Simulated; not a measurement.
# Cr (P6_3/mmc): a series of runs

One crystal, Cr, is run at these levels: RPBE+D3(BJ), revPBE+D4, BLYP, PBE; tasks: relaxation of cell and atoms, single point.

All numbers are computed with an electronic-structure code; they aren't measurements. Logs are shortened: lines on timing, memory, paths and dates and some standing lists are left out, and cuts for length are marked.

### Step 1. The structure

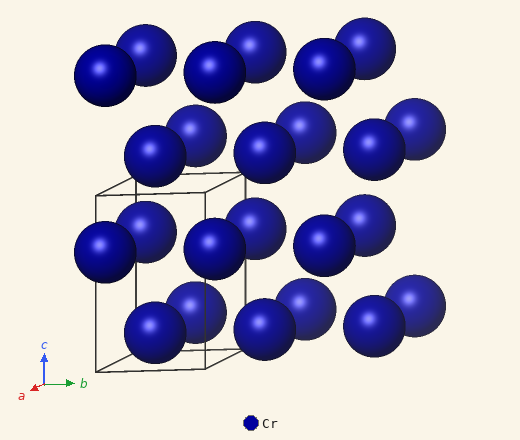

The structure, seen slightly off an axis (chromium blue).

This isn't the form of Cr at room conditions, which is bcc.

### Step 2. Relaxation of cell and atoms, RPBE+D3(BJ), collinear spin, ferromagnetic start

The input, input.yaml:

```yaml
crystal:
  lattice:
    - [2.714, 0.0, 0.0]
    - [-1.357, 2.3503929459, 0.0]
    - [0.0, 0.0, 4.41]
  atoms:
    - { symbol: Cr, position: [0.6666666667, 0.3333333333, 0.75], spin: 3.0 }
    - { symbol: Cr, position: [0.3333333333, 0.6666666667, 0.25], spin: 3.0 }
hamiltonian:
  xc: rpbe
  pseudopotentials: { kind: paw }
  dispersion: d3bj
magnetization:
  spin_polarized: true
kpoints:
  mp_grid: { grid: [11, 11, 6] }
scf:
  occupations: { method: fermi_dirac, width: 0.05 }
output:
  forces: true
  stress: true
  eigenvalues: true
relax:
  f_tol: 0.01
  max_steps: 40
  cell: { stress_tol: 0.05 }
```

Potentials or basis: built-in PAW.

Launch:

```sh
> dft run input.yaml --threads 2 --pin off --max-ram 5632MiB --backend cpu --events-out ev --progress --plain --runs-dir out
```

Standard output:

```text
Warning: RAYON_NUM_THREADS=2 ignored (pool sized by the plan → 2); use --threads N
Engine: dft, x86_64-unknown-linux-gnu
Pseudopotentials: kind: paw
Pseudopotential: Cr, paw, valence charge 14, recommended cutoff 420 eV (normal), Cr.paw
Functional definition: RPBE
  parameter kappa = 0.804
  parameter beta = 0.06672455060314922
  exchange = rpbe_x(kappa = kappa, mu = beta*pi^2/3)
  correlation = pbe_c(beta = beta)
Crystal: 2 atoms, lattice volume = 28.131 Å³
Basis set: ecut = 420 eV, 549 PW (Γ), exchange–correlation on 40×40×60 points (8 copies of the dense FFT grid, shifted against one another)
Bands: 21, of which v1, the nominal top of the filled ones, is band 14 counted from 1 (13 counted from 0)
Symmetry: 24 space group operations
Space group: P63/mmc (ITA 194), of the structure as read, at distance tolerance 3.0e-5 Å
Magnetic group: BNS 194.263 (UNI 1493), of the structure as read, at distance tolerance 3.0e-5 Å
k-points: 64 of 726
Non-local potential: Cr, projectors of the file, l = 0: 3, l = 1: 2, l = 2: 3, l = 3: 1
PAW form: soft (Blöchl's): semilocal exchange-correlation on the pseudo side does not see the compensation charge
PAW frozen core: Cr, regenerated for the run's functional, and the local potential with it (the file was generated under x = pbe(κ = 0.804, μ = 0.2195149727645171), c = pbe(β = 0.06672455060314922))
PAW one-centre angular grid: Cr, 590 points (default); XC on 64 Gauss nodes
Initial density: superposition of atomic densities (chi_scale 0.1, normalization cell)
Starting moments: Σ|m| = 6 μB on 2 of 2 sites
Initial wavefunctions: pseudopotential atomic-orbital guess
Functional: x = rpbe, c = pbe(β = 0.06672455060314922)
SCF iter   1: F=—  HF=-6768.753377 eV  |F-HF|=—  |Δ(HF+E_count)|=         —  Δρ=1.42e-1 (↑1.42e-1 ↓4.89e-2)  dr2=7.84e0  dr2_m=9.11e-1  M=4.351 μB ∫|m|=4.351 μB  β_m=0.30  ethr=3.10e-3  ⟨swp⟩=3.6  Hψ=9411  notcnv=0
Mixer restart at iter 1: flushing history
preconditioner: auto → none  [metal: Δε(μ)=0.024 eV  Ē_g=6.073 eV  σ=0.050 eV  W_gap=0.12  n_scr=8 (ndim 8)  ℏωp=24.3 eV  f_vac=0.000  D(μ)=1.57/eV (n_scr^D=22)  sad-step TF]
SCF iter   2: F=—  HF=-6767.513232 eV  |F-HF|=—  |Δ(HF+E_count)|=    1.24e0  Δρ=7.86e-2 (↑7.86e-2 ↓3.20e-2)  dr2=2.55e0  dr2_m=3.39e-1  M=4.316 μB ∫|m|=4.317 μB  β_m=0.47  ethr=3.10e-3  ⟨swp⟩=2.3  Hψ=5937  notcnv=0  defer=81
SCF iter   3: F=—  HF=-6767.257995 eV  |F-HF|=—  |Δ(HF+E_count)|=   2.55e-1  Δρ=1.70e-2 (↑1.70e-2 ↓1.66e-2)  dr2=6.43e-2  dr2_m=4.62e-2  M=4.075 μB ∫|m|=4.080 μB  β_m=0.69  ethr=3.10e-3  ⟨swp⟩=2.5  Hψ=5166  notcnv=0  defer=81
SCF iter   4: F=—  HF=-6767.791749 eV  |F-HF|=—  |Δ(HF+E_count)|=         —  Δρ=7.48e-2 (↑7.48e-2 ↓6.14e-2)  dr2=5.20e-2  dr2_m=1.19e0  M=2.365 μB ∫|m|=2.374 μB  β_m=1.00  ethr=2.29e-4  ⟨swp⟩=2.0  Hψ=5947  notcnv=0  defer=82
Mixer restart at iter 4: flushing history
SCF iter   5: F=—  HF=-6767.586151 eV  |F-HF|=—  |Δ(HF+E_count)|=   2.06e-1  Δρ=2.56e-2 (↑2.56e-2 ↓1.09e-2)  dr2=2.69e-1  dr2_m=1.68e-2  M=2.524 μB ∫|m|=2.528 μB  β_m=0.69  ethr=1.79e-4  ⟨swp⟩=2.6  Hψ=5695  notcnv=0  defer=82
SCF iter   6: F=—  HF=-6767.657945 eV  |F-HF|=—  |Δ(HF+E_count)|=   7.18e-2  Δρ=4.43e-2 (↑4.43e-2 ↓9.20e-3)  dr2=4.31e-1  dr2_m=1.31e-1  M=1.983 μB ∫|m|=1.989 μB  β_m=0.35  ethr=1.79e-4  ⟨swp⟩=2.9  Hψ=6724  notcnv=0  defer=62
SCF iter   7: F=—  HF=-6767.522611 eV  |F-HF|=—  |Δ(HF+E_count)|=   1.35e-1  Δρ=1.83e-2 (↑1.83e-2 ↓5.70e-3)  dr2=4.35e-2  dr2_m=3.40e-2  M=2.138 μB ∫|m|=2.142 μB  β_m=0.64  ethr=1.79e-4  ⟨swp⟩=2.1  Hψ=5703  notcnv=0  defer=82
SCF iter   8: F=-6767.504962 eV  HF=-6767.505563 eV  |F-HF|=6.01e-4  |Δ(HF+E_count)|=   1.70e-2  Δρ=3.86e-3 (↑3.86e-3 ↓2.79e-3)  dr2=3.30e-4  dr2_m=2.82e-3  M=2.093 μB ∫|m|=2.096 μB  β_m=0.87  ethr=1.55e-4  ⟨swp⟩=2.6  Hψ=5105  notcnv=0  defer=83
SCF iter   9: F=-6767.505492 eV  HF=-6767.505480 eV  |F-HF|=1.18e-5  |Δ(HF+E_count)|=   8.28e-5  Δρ=4.91e-4 (↑4.13e-4 ↓4.91e-4)  dr2=8.48e-6  dr2_m=4.78e-5  M=1.966 μB ∫|m|=1.969 μB  β_m=0.94  ethr=1.18e-6  ⟨swp⟩=2.2  Hψ=4543  notcnv=0  defer=83
SCF iter  10: F=-6767.505502 eV  HF=-6767.505505 eV  |F-HF|=2.44e-6  |Δ(HF+E_count)|=   2.49e-5  Δρ=2.98e-4 (↑2.98e-4 ↓2.51e-4)  dr2=1.93e-6  dr2_m=1.88e-5  M=1.978 μB ∫|m|=1.981 μB  β_m=0.97  ethr=3.03e-8  ⟨swp⟩=2.0  Hψ=4601  notcnv=0  defer=83
SCF iter  11: F=-6767.505508 eV  HF=-6767.505509 eV  |F-HF|=5.84e-7  |Δ(HF+E_count)|=   3.78e-6  Δρ=1.44e-4 (↑1.44e-4 ↓1.30e-4)  dr2=1.10e-7  dr2_m=4.80e-6  M=1.971 μB ∫|m|=1.974 μB  β_m=0.98  ethr=6.89e-9  ⟨swp⟩=2.0  Hψ=4541  notcnv=0  defer=83
SCF iter  12: F=-6767.505509 eV  HF=-6767.505509 eV  |F-HF|=2.56e-9  |Δ(HF+E_count)|=   6.41e-7  Δρ=1.17e-5 (↑8.60e-6 ↓1.17e-5)  dr2=2.10e-8  dr2_m=2.05e-8  M=1.965 μB ∫|m|=1.967 μB  β_m=0.99  ethr=3.92e-10  ⟨swp⟩=2.5  Hψ=4803  notcnv=0  defer=83
[... 136 lines left out ...]
iter 1 solved again at ethr=1.56e-10 eV; its pass at ethr=3.10e-3 eV (dr2=4.37e-8 eV) is discarded
SCF iter   1: F=—  HF=-6768.921474 eV  |F-HF|=—  |Δ(HF+E_count)|=         —  Δρ=1.81e-6 (↑1.35e-6 ↓1.81e-6)  dr2=1.44e-9  dr2_m=1.89e-11  M=-0.000 μB ∫|m|=0.000 μB  β_m=0.65  ethr=1.56e-10  ⟨swp⟩=3.6  Hψ=17998  notcnv=0
preconditioner: auto → none  [metal: Δε(μ)=0.056 eV  Ē_g=6.470 eV  σ=0.050 eV  W_gap=0.26  n_scr=2 (ndim 8)  ℏωp=27.9 eV  f_vac=0.000  D(μ)=2.29/eV (n_scr^D=34)]
SCF iter   2: F=—  HF=-6768.921474 eV  |F-HF|=—  |Δ(HF+E_count)|=   5.71e-9  Δρ=7.85e-7 (↑7.85e-7 ↓5.81e-7)  dr2=1.34e-10  dr2_m=6.25e-12  M=-0.000 μB ∫|m|=0.000 μB  β_m=0.41  ethr=5.16e-12  ⟨swp⟩=2.0  Hψ=4552  notcnv=0
SCF iter   3: F=—  HF=-6768.921474 eV  |F-HF|=—  |Δ(HF+E_count)|=  4.16e-10  Δρ=5.39e-7 (↑3.55e-7 ↓5.39e-7)  dr2=1.13e-10  dr2_m=4.76e-12  M=-0.000 μB ∫|m|=0.000 μB  β_m=0.70  ethr=1.00e-12  ⟨swp⟩=2.7  Hψ=4568  notcnv=0
SCF iter   4: F=—  HF=-6768.921474 eV  |F-HF|=—  |Δ(HF+E_count)|=   2.70e-9  Δρ=1.04e-7 (↑1.04e-7 ↓1.00e-7)  dr2=2.84e-12  dr2_m=1.09e-14  M=-0.000 μB ∫|m|=0.000 μB  β_m=0.65  ethr=1.00e-12  ⟨swp⟩=2.0  Hψ=4296  notcnv=0
SCF iter   5: F=—  HF=-6768.921474 eV  |F-HF|=—  |Δ(HF+E_count)|=  7.46e-11  Δρ=3.22e-8 (↑3.22e-8 ↓3.04e-8)  dr2=1.89e-13  dr2_m=3.67e-15  M=-0.000 μB ∫|m|=0.000 μB  β_m=0.83  ethr=1.00e-12  ⟨swp⟩=1.0  Hψ=2688  notcnv=0
SCF iter   6: F=-6768.921474 eV  HF=-6768.921474 eV  |F-HF|=2.73e-12  |Δ(HF+E_count)|=  2.27e-11  Δρ=6.21e-8 (↑6.21e-8 ↓6.14e-8)  dr2=2.56e-12  dr2_m=1.09e-16  M=0.000 μB ∫|m|=0.000 μB  ethr=1.00e-12  ⟨swp⟩=3.0  Hψ=8479  notcnv=0
the starting moments were not kept: the SCF closed with an absolute magnetisation of 8.6e-9 μB, where they sum to 6 μB in size (2 sites). That is at most 0.1 of that sum. Measured as dr2_m measures the in/out step, that magnetisation stands 5.1e-17 eV from none, at or under the dr2_threshold of 2.0e-11 eV: it is no larger than a step whose dr2_m would equal this threshold.
SCF 9 converged in 6 iterations: F = -6768.921474 eV  dr2 = 2.56e-12
relax step   9: F+E_penalty+E_count = -6768.92147386 eV  Δ(F+E_penalty+E_count) = -5.868e-6 eV  max|allowed force component| = 4.626e-18 eV/Å  Δτ_max = 0.0000 Å  P = +0.003 GPa  Ω = 21.190 Å³  stress off target by 2.84e-3 GPa  SCF on the basis re-selected at this cell (its energy is not comparable with the rows above)  (6 SCF iters)
basis re-selected at this cell: Δ(F+E_penalty+E_count) = -5.868e-6 eV, ΔP = -0.001 GPa vs the last step (what re-selecting the basis moved, of the pressure what is left beyond the Pulay correction that the steps carried, after the strain that the cell walked since its last selection, with what the two solves' SCF thresholds leave and, on support functions, any second-order correction that the steps lacked; it is no measure of the basis error at this ecutwfc). This SCF's stress stands 2.84e-3 GPa from its target on what of the cell is left free (relax.cell.stress_tol is 5.00e-2 GPa) and its largest allowed force component is 4.63e-18 eV/Å (relax.f_tol is 1.00e-2 eV/Å): within both
SCF converged after 6 iterations
Magnetization: 0.0000 μB (14.0000 up, 14.0000 down)
Absolute magnetization: 0.0000 μB (∫|ρ↑−ρ↓|, with the PAW one-centre terms)
Spin contamination: 0.0000 ħ² per cell (⟨S²⟩ above its minimum at these occupations)
Per-site moments (μB) at R_I (Å): [(3.863663000810219e-9, 0.9907286263179301), (3.863662847214192e-9, 0.9907286263179301)]
Free energy (F): -6768.921474 eV
Harris-Foulkes:  -6768.921474 eV  (|F-HF|=2.73e-12)
Internal energy: -6768.901534 eV  (E = F + TS)
E sigma→0 (E₀):  -6768.911504 eV
Entropy (-TS):   -0.019940 eV (-9.970 meV/atom)
Fermi energy:    21.411686 eV
--- Per-component energies (eV) ---
  E_band       = -228.365184
  E_kinetic    = 694.311563
  E_local      = -2209.785391  (includes V_loc(G=0)·N_el)
  E_nonlocal   = 158.534193
  E_hartree    = 985.609422
  E_xc         = -282.555252
  E_vxc        = -360.262246  (∫ρ·V_xc dr)
  E_paw        = -2401.316368  (= ΣΔE_a)
  E_vpaw       = -482.382990  (= ΣTr[D̂ρ^β])
  E_aug_tail   = 0.000745  (compensation charges beyond the density's cutoff)
  E_ewald      = -3707.994981
  E_disp       = -5.603912  (pairwise vdW)
  E_core_change = -0.101553  (= ΣΔE_core)
  E_smearing   = -0.019940  (= −TS)
  E_closure    = 0.000000  (closes the sum)
  Σ components = -6768.921474   (vs F -6768.921474, Δ=0.00e0)
--- Forces (eV/Å), atoms counted from 1 ---
  atom   1  Cr     0.00000000    -0.00000000     0.00000000
  atom   2  Cr     0.00000000     0.00000000     0.00000000
  max |Σ_I F_I| component: 0.00e0 eV/Å
--- Stress (GPa, compression-positive) ---
        0.002844       0.000000       0.000000
        0.000000       0.002844       0.000000
        0.000000       0.000000       0.002593
  P = ⅓ Tr σ = 0.0028 GPa (0.028 kbar)
--- Band table (eV; the first three rows and the last of 128) ---
  k-point 0 ↑: bands = ["-50.3172", "-50.1154", "-22.0296", "-21.0145", "-20.8779", "-20.8779", "-20.7801", "-20.7801", "13.4033", "16.8894", "20.0646", "20.9395", "20.9395", "21.3595", "21.3595", "21.4092", "22.5799", "22.5799", "23.9744", "23.9744", "31.0459"]
  k-point 1 ↑: bands = ["-50.3039", "-50.1291", "-21.9640", "-21.0851", "-20.8713", "-20.8713", "-20.7867", "-20.7867", "13.6827", "16.8285", "19.9683", "20.8485", "20.9096", "20.9096", "21.2860", "21.2860", "22.7386", "22.7386", "23.9370", "23.9370", "32.0207"]
  k-point 2 ↑: bands = ["-50.2673", "-50.1664", "-21.7831", "-21.2758", "-20.8535", "-20.8535", "-20.8046", "-20.8046", "14.4640", "16.4568", "19.7442", "19.9348", "20.8904", "20.8904", "21.1185", "21.1185", "23.1064", "23.1064", "23.7913", "23.7913", "34.3059"]
  k-point 63 ↓: bands = ["-49.9485", "-49.9485", "-21.8330", "-21.8330", "-21.5618", "-21.5618", "-21.1645", "-21.1645", "18.3005", "18.3005", "19.1624", "19.1624", "20.1268", "20.1268", "21.9322", "21.9322", "24.0422", "24.0422", "29.9448", "29.9448", "32.7957"]
--- Relaxed structure (7 steps of the walk, 7 accepted, 2 SCFs on fresh bases) ---
  F+E_penalty+E_count = -6768.92147386 eV   max|allowed force component| = 4.626e-18 eV/Å   (the final SCF, on the basis selected at the relaxed cell)
  cell:  # Å, volume = 21.1895 Å³
    - [2.4017663668313456, 0.0, 0.0]
    - [-1.2008831834156728, 2.079990687631, 0.0]
    - [0.0, 0.0, 4.241598497989599]
  atoms:
    - { symbol: Cr, position: [0.6666666666666667, 0.33333333333333337, 0.7500000000000001] }
    - { symbol: Cr, position: [0.33333333333333337, 0.6666666666666667, 0.25] }
```

Wall time 55 s (2 threads of Intel Xeon at 2.50GHz (Skylake/Cascade Lake), shared host); peak memory 0.38 GiB.

Results:

```
Free energy                            : -6768.9215 eV
Relaxed volume                         : 10.59 Å³/atom
Relaxed cell                           : a = 2.402 Å, b = 2.402 Å, c = 4.242 Å, α = 90.00°, β = 90.00°, γ = 120.00°
Space group after relaxing (to 0.05 Å) : P6_3/mmc (No. 194)
Energy gained by relaxing              : 708.0 meV/atom
Ionic steps                            : 9
Pressure after relaxing                : 0.0 GPa
Band gap on the k mesh                 : none (metal or under the smearing width)
Net moment                             : 0.00 μB per cell
Absolute moment                        : 0.00 μB per cell
```

The path:
```
step  energy change (eV)  largest force (eV/Å)  volume (Å³)
   1              0.0000                0.0000        28.13
   2             -0.9805                0.0000        24.33
   3             -1.3870                0.0000        21.47
   4             -1.4174                0.0000        20.83
   5             -1.4226                0.0000        21.21
   6             -1.4228                0.0000        21.18
   7             -1.4160                0.0000        21.18
   8             -1.4160                0.0000        21.19
   9             -1.4160                0.0000        21.19
```

Final structure:
```cif
data_structure
_symmetry_space_group_name_H-M 'P 1'
_symmetry_Int_Tables_number 1
_cell_length_a 2.4018
_cell_length_b 2.4018
_cell_length_c 4.2416
_cell_angle_alpha 90.000
_cell_angle_beta 90.000
_cell_angle_gamma 120.000
_cell_volume 21.19
loop_
_atom_site_label
_atom_site_type_symbol
_atom_site_fract_x
_atom_site_fract_y
_atom_site_fract_z
_atom_site_occupancy
Cr1 Cr 0.66667 0.33333 0.75000 1
Cr2 Cr 0.33333 0.66667 0.25000 1
```

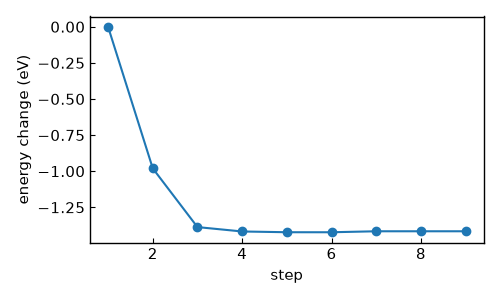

Energy along the run.

Caveat: the volume moved by over 15 %; the starting moments collapsed, and a magnetic state may lie lower; the plane-wave basis is chosen anew once the cell has moved, so the energies of steps on either side of that aren't comparable; the volume moved by -25 % from the deposited cell, more than functionals usually miss; pairwise dispersion overbinds metals, which lowers pressure and volume; the PAW data sets come from PBE, with cores solved anew for the run's functional, which leaves a small shift of forces and pressure; the starting moments weren't kept.

(Part 1 of 2 ends here.)
